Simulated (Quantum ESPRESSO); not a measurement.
## Al L₃ ELNES/XANES of AlCl3 (C2/m) from DFT

What does one-electron theory with a core hole give for the Al L₃ edge of AlCl3 (C2/m)?

Program: Quantum ESPRESSO 7.5. Level of theory: X-ray absorption near-edge structure, plane-wave PAW LDA, one-electron final states by a Lanczos continued fraction. Results are calculated unless marked as measured.

### Step 1. The structure

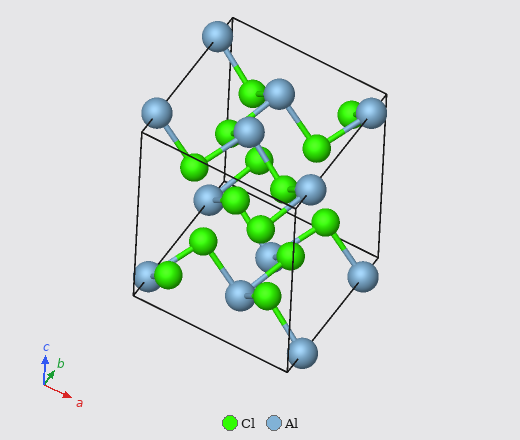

The starting structure, seen from a free direction (chlorine green, aluminium light blue). This picture shows the conventional cell, with its axes. Some periodic images of atoms are drawn too.

### Step 2. The field without a hole

The ground state comes first: it tells whether the system has a gap, which decides how the excited electron is treated.

The PAW data sets are made with ld1.x, with reconstruction data.

Input file scf.in:

```
&control
   calculation='scf', prefix='x', pseudo_dir='../pp', outdir='tmp', tprnfor=.true.
/
&system
   ibrav=0, nat=8, ntyp=3, nbnd=29
   ecutwfc=46, ecutrho=260
   occupations='smearing', smearing='mv', degauss=0.015
/
&electrons
   conv_thr=8.0e-08, electron_maxstep=120
   mixing_beta=0.5
/
ATOMIC_SPECIES
Cl 1.0 Cl.lda-nl-kjpaw.UPF
Al3 1.0 Al.lda-n-kjpaw.UPF
Al 1.0 Al.lda-n-kjpaw.UPF
CELL_PARAMETERS angstrom
  2.95700000 -5.11700000 0.00000000
  2.95700000 5.11700000 0.00000000
  -1.92533108 0.00000000 5.83875023
ATOMIC_POSITIONS crystal
Cl   0.78530000 0.78530000 0.77370000
Cl   0.21470000 0.21470000 0.22630000
Cl   0.42689000 0.06951000 0.77520000
Cl   0.93049000 0.57311000 0.22480000
Cl   0.57311000 0.93049000 0.22480000
Cl   0.06951000 0.42689000 0.77520000
Al3  0.16620000 0.83380000 0.00000000
Al   0.83380000 0.16620000 0.00000000
K_POINTS automatic
6 6 5 0 0 0
```

On the command line:

```
OMP_NUM_THREADS=1 mpirun --oversubscribe --bind-to none -np 4 pw.x -nk 4 -in scf.in > scf.out
```

What it wrote:

```text
     [... banner and references ...]
using ibrav=0 with symmetry is DISCOURAGED, use correct ibrav instead

     G-vector sticks info
     --------------------

     Using Slab Decomposition

     bravais-lattice index     =            0
     lattice parameter (alat)  =      11.1682  a.u.
     unit-cell volume          =    1192.3760 (a.u.)^3
     number of atoms/cell      =            8
     number of atomic types    =            3
     number of electrons       =        48.00
     number of Kohn-Sham states=           29
     kinetic-energy cutoff     =      46.0000  Ry
     charge density cutoff     =     260.0000  Ry
     scf convergence threshold =      8.0E-08
     mixing beta               =       0.5000
     number of iterations used =            8  plain     mixing
     Exchange-correlation= SLA  PZ   NOGX NOGC
                           (   1   1   0   0   0   0   0)

     celldm(1)=  11.168192  celldm(2)=   0.000000  celldm(3)=   0.000000
     celldm(4)=   0.000000  celldm(5)=   0.000000  celldm(6)=   0.000000

     crystal axes: (cart. coord. in units of alat)
               a(1) = (   0.500342  -0.865828   0.000000 )
               a(2) = (   0.500342   0.865828   0.000000 )
               a(3) = (  -0.325778   0.000000   0.987952 )

     reciprocal axes: (cart. coord. in units 2 pi/alat)
               b(1) = (  0.999316 -0.577482  0.329525 )
               b(2) = (  0.999316  0.577482  0.329525 )
               b(3) = ( -0.000000  0.000000  1.012195 )

     PseudoPot. #1 for Cl:     Pseudo is Projector augmented-wave + core cor, Zval =  7.0

     PseudoPot. #2 for Al:     Pseudo is Projector augmented-wave + core cor, Zval =  3.0

     PseudoPot. #3 for Al:     Pseudo is Projector augmented-wave + core cor, Zval =  3.0

     atomic species   valence    mass     pseudopotential
     Cl                7.00     1.00000     Cl( 1.00)
     Al3               3.00     1.00000     Al( 1.00)
     Al                3.00     1.00000     Al( 1.00)

      2 Sym. Ops. (no inversion) found

   Cartesian axes

     site n.     atom                  positions (alat units)
         1        Cl     tau(   1) = (   0.5337836   0.0000000   0.7643786  )
         2        Cl     tau(   2) = (   0.1411235   0.0000000   0.2235736  )
         3        Cl     tau(   3) = (  -0.0041729  -0.3094295   0.7658605  )
         4        Cl     tau(   4) = (   0.6790800  -0.3094295   0.2220916  )
         5        Cl     tau(   5) = (   0.6790800   0.3094295   0.2220916  )
         6        Cl     tau(   6) = (  -0.0041729   0.3094295   0.7658605  )
         7        Al3    tau(   7) = (   0.5003424   0.5780265   0.0000000  )
         8        Al     tau(   8) = (   0.5003424  -0.5780265   0.0000000  )

     number of k points=    55  Marzari-Vanderbilt smearing, width (Ry)=  0.0150
                       cart. coord. in units 2pi/alat
        k(    1) = (   0.0000000   0.0000000   0.0000000), wk =   0.0111111
        k(    2) = (   0.0000000   0.0000000   0.2024390), wk =   0.0222222
        k(    3) = (   0.0000000   0.0000000   0.4048779), wk =   0.0222222
        k(    4) = (   0.1665526   0.0962470   0.0549208), wk =   0.0444444
        k(    5) = (   0.1665526   0.0962470   0.2573598), wk =   0.0444444
[...]
k(   53) = (  -0.9993156   0.0000000  -0.3295249), wk =   0.0111111
        k(   54) = (  -0.9993156   0.0000000  -0.1270859), wk =   0.0222222
        k(   55) = (  -0.9993156   0.0000000   0.0753530), wk =   0.0222222

     Dense  grid:    84499 G-vectors     FFT dimensions: (  60,  60,  60)

     Smooth grid:    50209 G-vectors     FFT dimensions: (  50,  50,  54)

     Initial potential from superposition of free atoms

     starting charge      47.9959, renormalised to      48.0000
     Starting wfcs are   32 randomized atomic wfcs
     Checking if some PAW data can be deallocated...

     per-process dynamical memory:   106.3 Mb

     Self-consistent Calculation

     iteration #  1     ecut=    46.00 Ry     beta= 0.50
     Davidson diagonalization with overlap
     ethr =  1.00E-02,  avg # of iterations =  4.1

     Threshold (ethr) on eigenvalues was too large:
     Diagonalizing with lowered threshold

     Davidson diagonalization with overlap
     ethr =  3.26E-04,  avg # of iterations =  3.1

     total energy              =    -535.93671757 Ry
     estimated scf accuracy    <       0.15262227 Ry

     iteration #  2     ecut=    46.00 Ry     beta= 0.50
     Davidson diagonalization with overlap
     ethr =  3.18E-04,  avg # of iterations =  2.6

     total energy              =    -535.95900712 Ry
     estimated scf accuracy    <       0.01291009 Ry

     iteration #  3     ecut=    46.00 Ry     beta= 0.50
     Davidson diagonalization with overlap
     c_bands:  1 eigenvalues not converged
     ethr =  2.69E-05,  avg # of iterations =  9.4

     total energy              =    -535.95999787 Ry
     estimated scf accuracy    <       0.00219078 Ry

     iteration #  4     ecut=    46.00 Ry     beta= 0.50
     Davidson diagonalization with overlap
     ethr =  4.56E-06,  avg # of iterations =  6.0

     total energy              =    -535.96015517 Ry
     estimated scf accuracy    <       0.00024745 Ry

     iteration #  5     ecut=    46.00 Ry     beta= 0.50
     Davidson diagonalization with overlap
     ethr =  5.16E-07,  avg # of iterations =  2.2

     total energy              =    -535.96017269 Ry
     estimated scf accuracy    <       0.00000766 Ry

     iteration #  6     ecut=    46.00 Ry     beta= 0.50
     Davidson diagonalization with overlap
     ethr =  1.60E-08,  avg # of iterations =  3.8

     total energy              =    -535.96017622 Ry
     estimated scf accuracy    <       0.00000099 Ry

     iteration #  7     ecut=    46.00 Ry     beta= 0.50
     Davidson diagonalization with overlap
     ethr =  2.07E-09,  avg # of iterations =  3.9

     total energy              =    -535.96017660 Ry
     estimated scf accuracy    <       0.00000029 Ry

     iteration #  8     ecut=    46.00 Ry     beta= 0.50
     Davidson diagonalization with overlap
     ethr =  6.01E-10,  avg # of iterations =  2.4

     End of self-consistent calculation

          k = 0.0000 0.0000 0.0000 (  6253 PWs)   bands (ev):

   -12.8748 -11.5973 -11.4404 -11.4268 -11.1147 -11.1010  -3.7358  -2.7408
    -1.8271  -1.7065  -1.5502  -1.2426  -1.1016  -0.0668   0.4470   0.5762
     0.6882   0.9568   0.9938   1.5596   1.6412   1.7530   1.7601   1.7933
     7.1493   7.3659   8.8783   9.8209  10.5142

     [... bands of 54 further k-points ...]

     the Fermi energy is     5.6873 ev

!    total energy              =    -535.96017667 Ry
     total all-electron energy =     -6490.962724 Ry
     estimated scf accuracy    <          8.8E-09 Ry
     smearing contrib. (-TS)   =      -0.00000000 Ry
     internal energy E=F+TS    =    -535.96017667 Ry

     The total energy is F=E-TS. E is the sum of the following terms:
     one-electron contribution =     -26.19023904 Ry
     hartree contribution      =      36.63270083 Ry
     xc contribution           =     -46.29175156 Ry
     ewald contribution        =    -153.85758848 Ry
     one-center paw contrib.   =    -346.25329844 Ry

     convergence has been achieved in   8 iterations

     Forces acting on atoms (cartesian axes, Ry/au):

     atom    1 type  1   force =     0.00046847    0.00000030   -0.00040562
     atom    2 type  1   force =    -0.00046847    0.00000030    0.00040562
     atom    3 type  1   force =    -0.00050448   -0.00109144    0.00018886
     atom    4 type  1   force =     0.00050448   -0.00109144   -0.00018886
     atom    5 type  1   force =     0.00050354    0.00109131   -0.00018981
     atom    6 type  1   force =    -0.00050354    0.00109131    0.00018981
     atom    7 type  2   force =    -0.00000000   -0.00196874    0.00000000
     atom    8 type  3   force =    -0.00000000    0.00196841   -0.00000000

     Total force =     0.003800     Total SCF correction =     0.000141

     XML data file, charge density, pseudopotentials, collected wavefunctions

=------------------------------------------------------------------------------=
   JOB DONE.
=------------------------------------------------------------------------------=
```

Wall time 49 s (4 MPI ranks of Intel Xeon Platinum 8375C at 2.90GHz (Ice Lake), shared host); peak memory 0.22 GiB; 3.3 min of CPU time.

Absorbing atoms carry a label of their own (element plus a letter or digit), as the spectrum program needs them as separate species.

The mesh shows a gap of 5.06 eV, so the hole is first treated in a charged cell, without the excited electron.

### Step 3. Spectrum without a core hole, Al atom 7

Without a hole the spectrum is the empty density of states of the right symmetry on the absorber, weighted by matrix elements. It needs only the small cell and serves as the baseline.

The absorber has 6 Cl at 2.31 Å (octahedral, site symmetry 2).

Input file xspectra.in:

```
&input_xspectra
   calculation='xanes_dipole', edge='L3'
   prefix='x', outdir='tmp', xiabs=2, xe0=4.5131
   xonly_plot=.false., x_save_file='xanes.sav'
   xniter=3000, xcheck_conv=20, xerror=0.005
   xcoordcrys=.false., xepsilon(1)=1, xepsilon(2)=0, xepsilon(3)=0
/
&plot
   xnepoint=413, xemin=-10, xemax=45, terminator=.true., cut_occ_states=.true.
   xgamma=0.4
/
&pseudos
   filecore='../Al.wfc'
/
&cut_occ
   cut_desmooth=0.1, cut_stepl=0.05, cut_stepu=0.05, cut_ierror=1e-5
/
5 5 4 0 0 0
```

On the command line:

```
OMP_NUM_THREADS=1 mpirun --oversubscribe --bind-to none -np 4 xspectra.x -nk 4 -in xspectra.in > xspectra.out
```

What it wrote:

```text
     [... banner and references ...]
Reading input_file

     calculation: xanes_dipole

     xepsilon  [cartesian coordinates]:   1.000000   0.000000   0.000000

     xonly_plot: FALSE
        => complete calculation: Lanczos + spectrum plot

     filecore (core-wavefunction file): ../Al.wfc

     main plot parameters:
        cut_occ_states: TRUE
        gamma_mode:  constant
        -> using xgamma [eV]:  0.40
        xemin [eV]: -10.00
        xemax [eV]:  45.00
        xnepoint:  413
        xe0 [eV]:   4.513100 (energy zero read in input file)

[...]
Results of STEP 1 successfully written in x_save_file
     x_save_file name:
     ->  xanes.sav
     x_save_file version:  2

     ... End STEP 1 ...

     ... Begin STEP 2 ...

     The spectrum is calculated using the following parameters:
        xe0 [eV]:    4.5131
        the occupied states are elimintate from the spectrum
        xemin [eV]: -10.00
        xemax [eV]:  45.00
        xnepoint:  413
        constant broadening parameter [eV]:    0.400
        Core level energy [eV]:  -72.50
         (from electron binding energy of neutral atoms in X-ray data booklet)

     Cross-section successfully written in xanes.dat

     ... End STEP 2 ...

                                END JOB XSpectra
```

Run time: 8.9 min. Hardware: 4 MPI ranks; peak memory 0.15 GiB.

The Al L₃ spectrum, Al atom 7, no core hole (energy from the lowest empty level; intensity scaled to a mean of 1 over the first 20 eV; the points at xe0, where the cut of filled states can leave a spike, are interpolated; polarised curves are means over the symmetry-equivalent atoms):

```
E (eV)  isotropic  ε ∥ x  ε ∥ y  ε ∥ z
  -2.0       0.07   0.08   0.08   0.06
  -0.5       0.28   0.32   0.32   0.20
   1.0       1.00   1.25   1.01   0.74
   2.5       1.58   1.57   1.46   1.70
   4.0       1.64   1.82   1.82   1.28
   5.5       1.26   1.43   1.50   0.85
   7.0       1.23   1.31   1.58   0.80
   8.5       0.69   0.68   0.91   0.48
  10.0       0.47   0.46   0.63   0.34
  11.5       0.66   0.66   0.82   0.51
  13.0       0.77   0.75   0.93   0.64
  14.5       1.04   0.96   1.18   0.98
  16.0       0.96   0.85   1.12   0.91
  17.5       1.03   0.88   1.15   1.05
  19.0       0.84   0.73   0.94   0.85
  20.5       0.82   0.74   0.89   0.82
  22.0       0.74   0.61   0.77   0.82
  23.5       0.67   0.58   0.65   0.77
  25.0       0.63   0.55   0.62   0.72
  26.5       0.67   0.59   0.65   0.77
  28.0       0.65   0.58   0.62   0.75
  29.5       0.68   0.65   0.58   0.82
  31.0       0.76   0.74   0.59   0.95
```

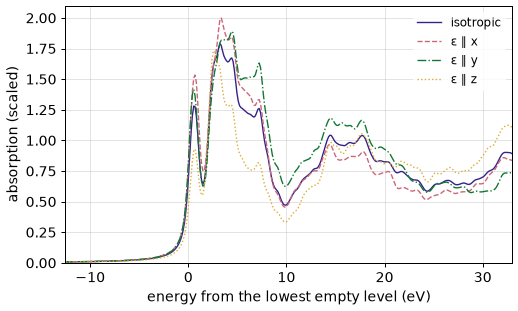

The Al L₃ edge, Al atom 7, no core hole: main maxima at 0.6, 3.2 and 4.4 eV.

Main maxima below 24 eV (height): 0.6 eV (1.28), 3.2 eV (1.79), 4.4 eV (1.67), 7.2 eV (1.26), 14.4 eV (1.04) and 17.8 eV (1.04). At an L edge the dipole rule allows s and d final states: the first features are the absorber's empty s states, and d weight takes over some eV higher.

### Step 4. Another broadening

The final state's lifetime shortens with energy, so measured features broaden above the edge; the saved Lanczos coefficients are redrawn with a width that grows.

Input file xspectra_plot.in:

```
&input_xspectra
   calculation='xanes_dipole', edge='L3'
   prefix='x', outdir='tmp', xiabs=2, xe0=4.5131
   xonly_plot=.true., x_save_file='xanes.sav'
   xniter=3000, xcheck_conv=20, xerror=0.005
   xcoordcrys=.false., xepsilon(1)=1, xepsilon(2)=0, xepsilon(3)=0
/
&plot
   xnepoint=413, xemin=-10, xemax=45, terminator=.true., cut_occ_states=.true.
   gamma_mode='variable', gamma_energy(1)=4, gamma_energy(2)=25, gamma_value(1)=0.3, gamma_value(2)=2.5
/
&pseudos
   filecore='../Al.wfc'
/
&cut_occ
   cut_desmooth=0.1, cut_stepl=0.05, cut_stepu=0.05, cut_ierror=1e-5
/
5 5 4 0 0 0
```

On the command line:

```
OMP_NUM_THREADS=1 xspectra.x -in xspectra_plot.in > xspectra_plot.out
```

What it wrote:

```text
     [... banner and references ...]
Reading input_file
     -------------------------------------------------------------------------

     calculation: xanes_dipole

     xonly_plot: TRUE
        => only the spectrum plot

     main plot parameters:
        cut_occ_states: TRUE
        gamma_mode:  variable
        -> first, constant up to point ( 4.00, 0.30) [eV]
        -> then, linear up to point (25.00, 2.50) [eV]
        -> finally, constant up to xemax
        xemin [eV]: -10.00
        xemax [eV]:  45.00
        xnepoint:  413
[...]
xemin [eV]: -10.00
        xemax [eV]:  45.00
        xnepoint:  413
        energy-dependent broadening parameter:
         -> first, constant up to point ( 4.00, 0.30) [eV]
         -> then, linear up to point (25.00, 2.50) [eV]
         -> finally, constant up to xemax
        Core level energy [eV]:  -72.50
         (from electron binding energy of neutral atoms in X-ray data booklet)

     Cross-section successfully written in xanes.dat

     -------------------------------------------------------------------------
                                END JOB XSpectra
     -------------------------------------------------------------------------
[key lines of the parts left out:]
Fermi level [eV]:   1.9833
```

It took 14 s on 1 MPI rank; peak memory 0.05 GiB.

With a Lorentzian half width 0.3 eV up to 4 eV, rising linearly to 2.5 eV at 25 eV (counted from xe0, 2.5 eV below the zero used here), the maxima are 0.6 eV (1.48), 3.2 eV (1.75) and 16.2 eV (0.92).

### Step 5. Cell without a hole, the energy reference

The photon energy needs a difference of total energies, so the cell and mesh of the coming hole run are first run without a hole.

scf.in, as its differences from that of step 2:

```diff
@@ -4,5 +4,5 @@
 &system
-   ibrav=0, nat=8, ntyp=3, nbnd=29
+   ibrav=0, nat=8, ntyp=2, nbnd=28
    ecutwfc=46, ecutrho=260
-   occupations='smearing', smearing='mv', degauss=0.015
+   occupations='fixed'
 /
@@ -14,3 +14,2 @@
 Cl 1.0 Cl.lda-nl-kjpaw.UPF
-Al3 1.0 Al.lda-n-kjpaw.UPF
 Al 1.0 Al.lda-n-kjpaw.UPF
@@ -27,5 +26,5 @@
 Cl   0.06951000 0.42689000 0.77520000
-Al3  0.16620000 0.83380000 0.00000000
+Al   0.16620000 0.83380000 0.00000000
 Al   0.83380000 0.16620000 0.00000000
 K_POINTS automatic
-6 6 5 0 0 0
+4 4 3 0 0 0
```

On the command line:

```
OMP_NUM_THREADS=1 mpirun --oversubscribe --bind-to none -np 4 pw.x -nk 4 -in scf.in > scf.out
```

What it wrote:

```text
     [... banner and references ...]
[banner, memory and clock lines left out]
using ibrav=0 with symmetry is DISCOURAGED, use correct ibrav instead

     G-vector sticks info

     bravais-lattice index     =            0
     lattice parameter (alat)  =      11.1682  a.u.
     unit-cell volume          =    1192.3760 (a.u.)^3
     number of atoms/cell      =            8
     number of atomic types    =            2
     number of electrons       =        48.00
[...]
Forces acting on atoms (cartesian axes, Ry/au):

     atom    1 type  1   force =     0.00046764   -0.00000000   -0.00039953
     atom    2 type  1   force =    -0.00046764   -0.00000000    0.00039953
     atom    3 type  1   force =    -0.00050461   -0.00109202    0.00019455
[...]
atom    7 type  2   force =    -0.00000000   -0.00196901   -0.00000000
     atom    8 type  2   force =    -0.00000000    0.00196901   -0.00000000

     Total force =     0.003801     Total SCF correction =     0.000223

     XML data file, charge density, pseudopotentials, collected wavefunctions
[key lines of the parts left out:]
!    total energy              =    -535.96016418 Ry
convergence has been achieved in   8 iterations
```

Run time: 18 s. Hardware: 4 MPI ranks; peak memory 0.19 GiB; 70 s of CPU time.

Reference energy: -88314.047 eV with the cores included.

(Continued in part 2 of 3.)

[Banner, clock and machine lines of the logs are left out without a mark of their own.]

[Logs are printed without paths, hosts, clocks, repeated set-up lines and the standing remarks that a program may print on its own settings, such as how far it seeks lower states.]

[Hosts, paths, dates, database ids (printed as entryN), source tags and the programs' standing remarks are cut or masked in the printed files.]

[Lists of maxima count a maximum above −3 eV only where it reaches 4 % of the highest in the window and stands out from its surroundings by 2 % of it (1.5 % where it reaches 55 %); shoulders and weaker maxima are passed over, and of the rest the first, up to two pre-edge ones and the few strongest are named.]
